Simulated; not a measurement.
ScSb₂N₃ (6 atoms in the cell, total charge +4), run with an electronic-structure code.

```
crystal:
  lattice:
    - [2.9631139132, 1.7107546154, 3.0701062918]
    - [-2.9631139132, 1.7107546154, 3.0701062918]
    - [0.0, -3.4215092308, 3.0701062918]
  atoms:
    - { symbol: Sc, position: [0.0, 0.0, 0.0] }
    - { symbol: Sb, position: [0.6962348054, 0.6962348054, 0.6962348054] }
    - { symbol: Sb, position: [0.3037651946, 0.3037651946, 0.3037651946] }
    - { symbol: "N", position: [0.0, 0.0, 0.5] }
    - { symbol: "N", position: [0.5, 0.0, 0.0] }
    - { symbol: "N", position: [0.0, 0.5, 0.0] }
basis:
  ecutwfc: 420
kpoints:
  mp_grid: { grid: [12, 12, 12] }
hamiltonian:
  xc: pbe
scf:
  occupations: { method: gaussian, width: 0.1 }
  max_iter: 50
output:
  forces: true
  eigenvalues: true
  stress: true
total_charge: 4
```

Launched with:
```bash
dft run input.yaml --threads 1 --pin off --max-ram 2560MiB --backend cpu --events-out ev --progress --plain --runs-dir out
```

### What does the convergence history look like?

The run converged; it took 10 iterations. The residual falls at every step. From the first spectrum the program read the system as a metal and chose the Kerker preconditioner. The input holds a fault (a charge that the system can't hold). The SCF closed all the same, which doesn't make the results meaningful for the real system.

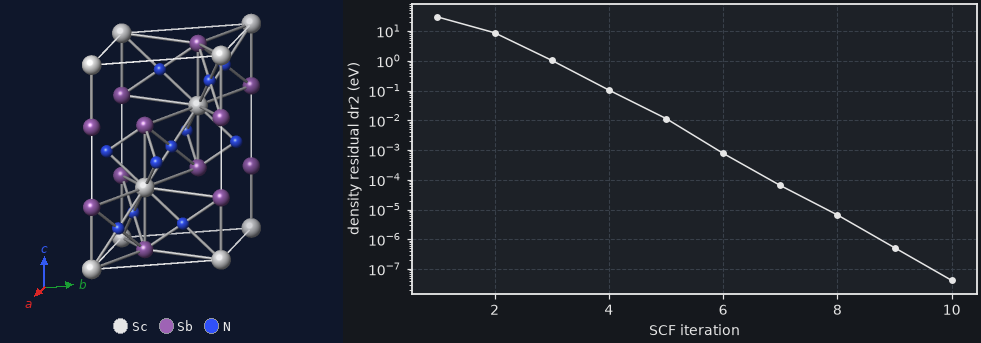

Beside the plot: the structure in its conventional cell.

SCF iterations of a calculation: density residual dr2. The starting density is a sum of atomic densities corrected by a trained network.

Time and hardware: the run behind this (6 atoms in its input) took 44 s of wall time on one thread of Arm Neoverse V1, with a peak memory of 0.64 GiB. The host was shared with other jobs. The program was a development build.
